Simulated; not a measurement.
Run report: OsB6 (charge −1), single-point calculation

System: OsB6, charge −1, multiplicity 2.
Method: UKS PBE-D4/def2-SVP.

The geometry comes from this level: PBE-D4/def2-SVPD.

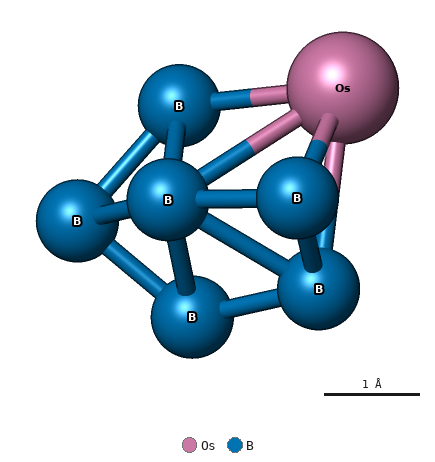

Figure 1. The input geometry (ball-and-stick view, seen at a tilt). Sticks mark near contacts.

**Input**
```yaml
crystal:
  periodic: [false, false, false]
  atoms:
    - {symbol: Os, position_ang: [1.532072, 0.451768, -0.661463]}
    - {symbol: B, position_ang: [-1.501593, 0.820628, 0.374952]}
    - {symbol: B, position_ang: [-0.097585, 0.015918, 0.832495]}
    - {symbol: B, position_ang: [-0.139502, 1.405693, -0.287552]}
    - {symbol: B, position_ang: [1.262931, -0.946732, 0.707129]}
    - {symbol: B, position_ang: [0.213229, -1.225904, -0.539719]}
    - {symbol: B, position_ang: [-1.269551, -0.521370, -0.425843]}
basis:
  gaussian: {orbitals: def2-SVP, initial_orbitals: start.molden}
total_charge: -1
magnetization: {spin_polarized: true, initial_magnetization: 1}
hamiltonian: {xc: pbe, dispersion: d4}
output: {orbitals: {seedname: orbitals}}
```

Launched with:
```bash
dft run in.yaml --threads 4 --pin off --events-out ev --progress --plain --max-ram 4787MiB
```

**What the program printed**
```
Functional definition: PBE
  name "PBE"
  cite "Perdew, Burke & Ernzerhof, Phys. Rev. Lett. 77, 3865 (1996) doi:10.1103/PhysRevLett.77.3865"
  parent pbe
  parameter kappa = 0.804
  parameter beta = 0.06672455060314922
  exchange = pbe_x(kappa = kappa, mu = beta*pi^2/3)
  correlation = pbe_c(beta = beta)
1221 factors; their error is unknown
mean field evaluation 1: about -6351.2919 eV, gradient 7.0e2 eV
mean field evaluation 2: about -6423.2939 eV, gradient 8.9e1 eV
mean field evaluation 4: about -6484.2590 eV, gradient 2.5e1 eV
mean field evaluation 8: about -6511.9996 eV, gradient 1.3e1 eV
mean field evaluation 16: about -6513.4712 eV, gradient 7.1e-5 eV
mean field evaluation 32: about -6513.4856 eV, gradient 2.5e0 eV
mean field evaluation 64: about -6511.8805 eV, gradient 8.0e0 eV
mean field evaluation 96: about -6513.2982 eV, gradient 1.7e0 eV
mean field evaluation 128: about -6512.4632 eV, gradient 1.4e0 eV
mean field -6513.47117892 eV, -239.3656508359 hartree, gradient 1.6e-5 eV, S^2 0.761811; 9 other end points of the search recorded, 0 dependent functions left out
reference -6513.47121215 eV, -239.3656520573 hartree; 24, 23 occupied and 92, 93 virtual orbitals, 1221 factors
Total energy: -6513.81217688 eV, -239.3781822800 hartree
```

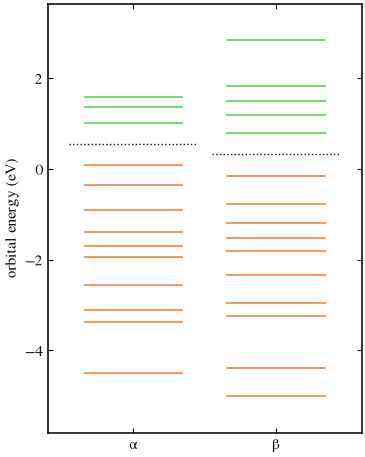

Figure 2. Orbital energies near the frontier for α and β spins; the dotted line parts filled from empty levels, and levels within 0.02 eV of each other stand side by side. α: highest filled 0.09 eV, lowest empty 1.02 eV, 0.93 eV apart; β: highest filled −0.15 eV, lowest empty 0.79 eV, 0.94 eV apart.

**Key numbers**

```json
{"quantity": "outcome", "value": "converged"}
{"quantity": "total energy", "value": "−6513.8122 eV"}
{"quantity": "mean-field energy", "value": "−6513.4712 eV"}
{"quantity": "dispersion energy", "value": "−0.3410 eV"}
{"quantity": "⟨S²⟩", "value": "0.762"}
{"quantity": "SCF solution under orbital rotations", "value": "stable"}
{"quantity": "HOMO (either spin)", "value": "0.09 eV"}
{"quantity": "LUMO (either spin)", "value": "0.79 eV"}
{"quantity": "hardware", "value": "4 threads of Intel Xeon @ 2.50GHz, 180 GiB of memory available, shared host"}
{"quantity": "wall time", "value": "33 s (CPU time 77 s)"}
{"quantity": "peak memory", "value": "0.34 GiB"}
```

**Notes**

The highest filled orbital lies above zero: either the extra electron isn't bound at this level, or the self-interaction error of the functional lifts the level.
